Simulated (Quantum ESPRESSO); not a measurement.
# Run report: C, band-structure run (part 1 of 2)

The run: band-structure run of C (2 atoms in the cell). Method and program: Kohn-Sham DFT of a periodic cell, PBE, spin-orbit coupling, PseudoDojo 0.4 FR PBE standard, no spin polarisation (Quantum ESPRESSO 7.5).

The structure derives from a Materials Project entry.

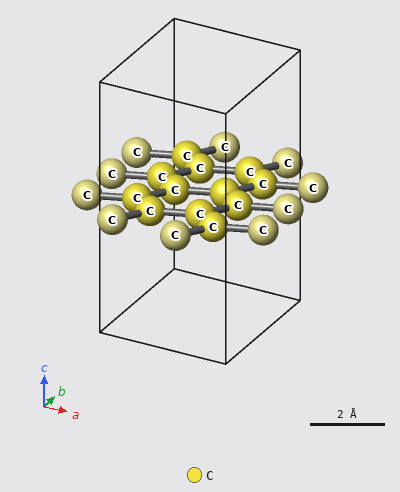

The structure (ball-and-stick view of the 2 × 3 repeat of the cell, with the vacuum cut short, seen slightly off an axis; neighbours outside the cell are drawn fainter).

Input file
```
&CONTROL
  calculation = 'scf'
  prefix = 'pwscf'
  outdir = './tmp'
  pseudo_dir = './pseudo'
  tprnfor = .true.
  tstress = .true.
  disk_io = 'low'
/
&SYSTEM
  ibrav = 0
  celldm(1) = 8
  nat = 2
  ntyp = 1
  ecutwfc = 82
  nbnd = 18
  occupations = 'smearing'
  smearing = 'fd'
  degauss = 0.00367493
  noncolin = .true.
  lspinorb = .true.
/
&ELECTRONS
  conv_thr = 4d-10
  electron_maxstep = 120
  mixing_beta = 0.5
/
ATOMIC_SPECIES
C     12.0110 C.upf
CELL_PARAMETERS alat
  0.5801861152545   0.0000000000000   0.0000000000000
 -0.2900930576272   0.5024559147375   0.0000000000000
  0.0000000000000   0.0000000000000   2.0134567363206
ATOMIC_POSITIONS crystal
C      0.6666666667    0.3333333333    0.0000000000
C      0.3333333333    0.6666666667    0.0000000000
K_POINTS automatic
12 12 3 0 0 0
```

File pp_density.in
```
&INPUTPP
  prefix = 'pwscf'
  outdir = './tmp'
  filplot = 'density.dat'
  plot_num = 0
/
&PLOT
  nfile = 1
  filepp(1) = 'density.dat'
  iflag = 3
  output_format = 6
  fileout = 'density.cube'
/
```

File pp_potential.in
```
&INPUTPP
  prefix = 'pwscf'
  outdir = './tmp'
  filplot = 'potential.dat'
  plot_num = 11
/
&PLOT
  nfile = 1
  filepp(1) = 'potential.dat'
  iflag = 3
  output_format = 6
  fileout = 'potential.cube'
/
```

File bands.in
```
&CONTROL
  calculation = 'bands'
  prefix = 'pwscf'
  outdir = './tmp'
  pseudo_dir = './pseudo'
  disk_io = 'low'
  verbosity = 'high'
/
&SYSTEM
  ibrav = 0
  celldm(1) = 8
  nat = 2
  ntyp = 1
  ecutwfc = 82
  nbnd = 18
  occupations = 'smearing'
  smearing = 'fd'
  degauss = 0.00367493
  noncolin = .true.
  lspinorb = .true.
/
&ELECTRONS
  conv_thr = 1d-08
  electron_maxstep = 120
  mixing_beta = 0.5
  diago_full_acc = .true.
  startingwfc = 'random'
/
ATOMIC_SPECIES
C     12.0110 C.upf
CELL_PARAMETERS alat
  0.5801861152545   0.0000000000000   0.0000000000000
 -0.2900930576272   0.5024559147375   0.0000000000000
  0.0000000000000   0.0000000000000   2.0134567363206
ATOMIC_POSITIONS crystal
C      0.6666666667    0.3333333333    0.0000000000
C      0.3333333333    0.6666666667    0.0000000000
K_POINTS crystal
60
 0.0000000000  0.0000000000  0.0000000000 1
 0.0555555556  0.0000000000  0.0000000000 1
 0.1111111111  0.0000000000  0.0000000000 1
 0.1666666667  0.0000000000  0.0000000000 1
 0.2222222222  0.0000000000  0.0000000000 1
 0.2777777778  0.0000000000  0.0000000000 1
 0.3333333333  0.0000000000  0.0000000000 1
 0.3888888889  0.0000000000  0.0000000000 1
 0.4444444444  0.0000000000  0.0000000000 1
 0.5000000000  0.0000000000  0.0000000000 1
 0.4666666667  0.0666666667  0.0000000000 1
 0.4333333333  0.1333333333  0.0000000000 1
 0.4000000000  0.2000000000  0.0000000000 1
 0.3666666667  0.2666666667  0.0000000000 1
 0.3333333333  0.3333333333  0.0000000000 1
 0.3000000000  0.3000000000  0.0000000000 1
 0.2666666667  0.2666666667  0.0000000000 1
 0.2333333333  0.2333333333  0.0000000000 1
 0.2000000000  0.2000000000  0.0000000000 1
 0.1666666667  0.1666666667  0.0000000000 1
 0.1333333333  0.1333333333  0.0000000000 1
 0.1000000000  0.1000000000  0.0000000000 1
 0.0666666667  0.0666666667  0.0000000000 1
 0.0333333333  0.0333333333  0.0000000000 1
 0.0000000000  0.0000000000  0.0000000000 1
 0.0000000000  0.0000000000  0.2500000000 1
 0.0000000000  0.0000000000  0.5000000000 1
 0.0500000000  0.0000000000  0.5000000000 1
 0.1000000000  0.0000000000  0.5000000000 1
 0.1500000000  0.0000000000  0.5000000000 1
 0.2000000000  0.0000000000  0.5000000000 1
 0.2500000000  0.0000000000  0.5000000000 1
 0.3000000000  0.0000000000  0.5000000000 1
 0.3500000000  0.0000000000  0.5000000000 1
 0.4000000000  0.0000000000  0.5000000000 1
 0.4500000000  0.0000000000  0.5000000000 1
 0.5000000000  0.0000000000  0.5000000000 1
 0.4666666667  0.0666666667  0.5000000000 1
 0.4333333333  0.1333333333  0.5000000000 1
 0.4000000000  0.2000000000  0.5000000000 1
 0.3666666667  0.2666666667  0.5000000000 1
 0.3333333333  0.3333333333  0.5000000000 1
 0.3055555556  0.3055555556  0.5000000000 1
 0.2777777778  0.2777777778  0.5000000000 1
 0.2500000000  0.2500000000  0.5000000000 1
 0.2222222222  0.2222222222  0.5000000000 1
 0.1944444444  0.1944444444  0.5000000000 1
 0.1666666667  0.1666666667  0.5000000000 1
 0.1388888889  0.1388888889  0.5000000000 1
 0.1111111111  0.1111111111  0.5000000000 1
 0.0833333333  0.0833333333  0.5000000000 1
 0.0555555556  0.0555555556  0.5000000000 1
 0.0277777778  0.0277777778  0.5000000000 1
 0.0000000000  0.0000000000  0.5000000000 1
 0.5000000000  0.0000000000  0.5000000000 1
 0.5000000000  0.0000000000  0.2500000000 1
 0.5000000000  0.0000000000  0.0000000000 1
 0.3333333333  0.3333333333  0.0000000000 1
 0.3333333333  0.3333333333  0.2500000000 1
 0.3333333333  0.3333333333  0.5000000000 1
```

Launch command:
```bash
OMP_NUM_THREADS=1 pw.x -in pw.in > pw.out
OMP_NUM_THREADS=1 pp.x -in pp_density.in > pp_density.out
OMP_NUM_THREADS=1 pp.x -in pp_potential.in > pp_potential.out
OMP_NUM_THREADS=1 pw.x -in bands.in > bands.out
```

The program's output
```
This program is part of the open-source Quantum ESPRESSO suite
     for quantum simulation of materials; please cite
         "P. Giannozzi et al., J. Phys.:Condens. Matter 21 395502 (2009);
         "P. Giannozzi et al., J. Phys.:Condens. Matter 29 465901 (2017);
         "P. Giannozzi et al., J. Chem. Phys. 152 154105 (2020);
          URL
     in publications or presentations arising from this work. More details at

     Message from routine setup:
     using ibrav=0 with symmetry is DISCOURAGED, use correct ibrav instead

     G-vector sticks info
     --------------------
     sticks:   dense  smooth     PW     G-vecs:    dense   smooth      PW
     Sum         499     499    151                30231    30231    5073

     Using Slab Decomposition

     bravais-lattice index     =            0
     lattice parameter (alat)  =       8.0000  a.u.
     unit-cell volume          =     300.5229 (a.u.)^3
     number of atoms/cell      =            2
     number of atomic types    =            1
     number of electrons       =         8.00
     number of Kohn-Sham states=           18
     kinetic-energy cutoff     =      82.0000  Ry
     charge density cutoff     =     328.0000  Ry
     scf convergence threshold =      4.0E-10
     mixing beta               =       0.5000
     number of iterations used =            8  plain     mixing
     Exchange-correlation= PBE
                           (   1   4   3   4   0   0   0)
     Non magnetic calculation with spin-orbit

     celldm(1)=   8.000000  celldm(2)=   0.000000  celldm(3)=   0.000000
     celldm(4)=   0.000000  celldm(5)=   0.000000  celldm(6)=   0.000000

     crystal axes: (cart. coord. in units of alat)
               a(1) = (   0.580186   0.000000   0.000000 )
               a(2) = (  -0.290093   0.502456   0.000000 )
               a(3) = (   0.000000   0.000000   2.013457 )

     reciprocal axes: (cart. coord. in units 2 pi/alat)
               b(1) = (  1.723585  0.995112 -0.000000 )
               b(2) = (  0.000000  1.990224  0.000000 )
               b(3) = (  0.000000 -0.000000  0.496658 )

     PseudoPot. # 1 for C  read from file:
     C.upf
     Pseudo is Norm-conserving + core correction, Zval =  4.0
     Generated using ONCVPSP code by D. R. Hamann
     Using radial grid of 1248 points,  6 beta functions with:
                l(1) =   0
                l(2) =   0
                l(3) =   1
                l(4) =   1
                l(5) =   1
                l(6) =   1

     atomic species   valence    mass     pseudopotential
     C                 4.00    12.01100     C ( 1.00)

     24 Sym. Ops., with inversion, found

   Cartesian axes

     site n.     atom                  positions (alat units)
         1        C      tau(   1) = (   0.2900931   0.1674853   0.0000000  )
         2        C      tau(   2) = (  -0.0000000   0.3349706   0.0000000  )

     number of k points=    38  Fermi-Dirac smearing, width (Ry)=  0.0037
                       cart. coord. in units 2pi/alat
        k(    1) = (   0.0000000   0.0000000   0.0000000), wk =   0.0023148
        k(    2) = (   0.0000000   0.0000000   0.1655528), wk =   0.0046296
        k(    3) = (   0.0000000   0.1658520   0.0000000), wk =   0.0138889
        k(    4) = (   0.0000000   0.1658520   0.1655528), wk =   0.0277778
        k(    5) = (   0.0000000   0.3317041   0.0000000), wk =   0.0138889
        k(    6) = (   0.0000000   0.3317041   0.1655528), wk =   0.0277778
        k(    7) = (   0.0000000   0.4975561   0.0000000), wk =   0.0138889
        k(    8) = (   0.0000000   0.4975561   0.1655528), wk =   0.0277778
        k(    9) = (   0.0000000   0.6634081   0.0000000), wk =   0.0138889
        k(   10) = (   0.0000000   0.6634081   0.1655528), wk =   0.0277778
        k(   11) = (   0.0000000   0.8292601   0.0000000), wk =   0.0138889
        k(   12) = (   0.0000000   0.8292601   0.1655528), wk =   0.0277778
        k(   13) = (   0.0000000  -0.9951122   0.0000000), wk =   0.0069444
        k(   14) = (   0.0000000  -0.9951122   0.1655528), wk =   0.0138889
        k(   15) = (   0.1436321   0.2487780   0.0000000), wk =   0.0138889
        k(   16) = (   0.1436321   0.2487780   0.1655528), wk =   0.0277778
        k(   17) = (   0.1436321   0.4146301   0.0000000), wk =   0.0277778
        k(   18) = (   0.1436321   0.4146301   0.1655528), wk =   0.0555556
        k(   19) = (   0.1436321   0.5804821   0.0000000), wk =   0.0277778
        k(   20) = (   0.1436321   0.5804821   0.1655528), wk =   0.0555556
        k(   21) = (   0.1436321   0.7463341   0.0000000), wk =   0.0277778
        k(   22) = (   0.1436321   0.7463341   0.1655528), wk =   0.0555556
        k(   23) = (   0.1436321   0.9121862   0.0000000), wk =   0.0277778
        k(   24) = (   0.1436321   0.9121862   0.1655528), wk =   0.0555556
        k(   25) = (   0.2872641   0.4975561   0.0000000), wk =   0.0138889
        k(   26) = (   0.2872641   0.4975561   0.1655528), wk =   0.0277778
        k(   27) = (   0.2872641   0.6634081   0.0000000), wk =   0.0277778
        k(   28) = (   0.2872641   0.6634081   0.1655528), wk =   0.0555556
        k(   29) = (   0.2872641   0.8292601   0.0000000), wk =   0.0277778
        k(   30) = (   0.2872641   0.8292601   0.1655528), wk =   0.0555556
        k(   31) = (   0.2872641   0.9951122   0.0000000), wk =   0.0138889
        k(   32) = (   0.2872641   0.9951122   0.1655528), wk =   0.0277778
        k(   33) = (   0.4308962   0.7463341   0.0000000), wk =   0.0138889
        k(   34) = (   0.4308962   0.7463341   0.1655528), wk =   0.0277778
        k(   35) = (   0.4308962   0.9121862   0.0000000), wk =   0.0277778
        k(   36) = (   0.4308962   0.9121862   0.1655528), wk =   0.0555556
        k(   37) = (   0.5745283   0.9951122   0.0000000), wk =   0.0046296
        k(   38) = (   0.5745283   0.9951122   0.1655528), wk =   0.0092593

     Dense  grid:    30231 G-vectors     FFT dimensions: (  27,  27,  96)

     Initial potential from superposition of free atoms

     starting charge       7.9999, renormalised to       8.0000
     Starting wfcs are   16 randomized atomic wfcs +    2 random wfcs

     Self-consistent Calculation

     iteration #  1     ecut=    82.00 Ry     beta= 0.50
     Davidson diagonalization with overlap
     ethr =  1.00E-02,  avg # of iterations =  7.8

     total energy              =     -24.08489338 Ry
     estimated scf accuracy    <       0.20396819 Ry

     iteration #  2     ecut=    82.00 Ry     beta= 0.50
     Davidson diagonalization with overlap
     ethr =  2.55E-03,  avg # of iterations =  2.4

     total energy              =     -24.09127360 Ry
     estimated scf accuracy    <       0.01851798 Ry

     iteration #  3     ecut=    82.00 Ry     beta= 0.50
     Davidson diagonalization with overlap
     ethr =  2.31E-04,  avg # of iterations =  6.6

     total energy              =     -24.09441785 Ry
     estimated scf accuracy    <       0.00058865 Ry

     iteration #  4     ecut=    82.00 Ry     beta= 0.50
     Davidson diagonalization with overlap
     c_bands:  1 eigenvalues not converged
     ethr =  7.36E-06,  avg # of iterations =  7.0

     total energy              =     -24.09445597 Ry
     estimated scf accuracy    <       0.00008372 Ry

     iteration #  5     ecut=    82.00 Ry     beta= 0.50
     Davidson diagonalization with overlap
     ethr =  1.05E-06,  avg # of iterations =  2.7

     total energy              =     -24.09447344 Ry
     estimated scf accuracy    <       0.00000166 Ry

     iteration #  6     ecut=    82.00 Ry     beta= 0.50
     Davidson diagonalization with overlap
     ethr =  2.07E-08,  avg # of iterations =  2.3

     total energy              =     -24.09447378 Ry
     estimated scf accuracy    <       0.00000005 Ry

     iteration #  7     ecut=    82.00 Ry     beta= 0.50
     Davidson diagonalization with overlap
     ethr =  6.07E-10,  avg # of iterations =  3.3

     total energy              =     -24.09447381 Ry
     estimated scf accuracy    <          2.7E-09 Ry

     iteration #  8     ecut=    82.00 Ry     beta= 0.50
     Davidson diagonalization with overlap
     ethr =  3.42E-11,  avg # of iterations =  2.5

     End of self-consistent calculation

          k = 0.0000 0.0000 0.0000 (  3803 PWs)   bands (ev):

   -19.3791 -19.3791  -7.4521  -7.4521  -2.8017  -2.8017  -2.7925  -2.7925
     3.2191   3.2191   5.5245   5.5245   7.2442   7.2442   8.7224   8.7224
     8.7303   8.7303

          k = 0.0000 0.0000 0.1656 (  3784 PWs)   bands (ev):

   -19.3791 -19.3791  -7.4523  -7.4523  -2.8016  -2.8016  -2.7924  -2.7924
     3.5615   3.5615   4.5333   4.5333   8.6330   8.6330   8.7225   8.7225
     8.7303   8.7303

          k = 0.0000 0.1659 0.0000 (  3777 PWs)   bands (ev):

   -19.2142 -19.2142  -7.2539  -7.2539  -3.4518  -3.4518  -3.1409  -3.1409
     3.4443   3.4443   5.7447   5.7447   7.4571   7.4573   8.8061   8.8061
     9.4307   9.4307

          k = 0.0000 0.1659 0.1656 (  3793 PWs)   bands (ev):
```

Timing: the PBE band structure with spin-orbit coupling behind this (2 atoms in its input) took 3 min of wall time on one thread of Arm Neoverse V2. The host was shared with other jobs, which can slow a run.
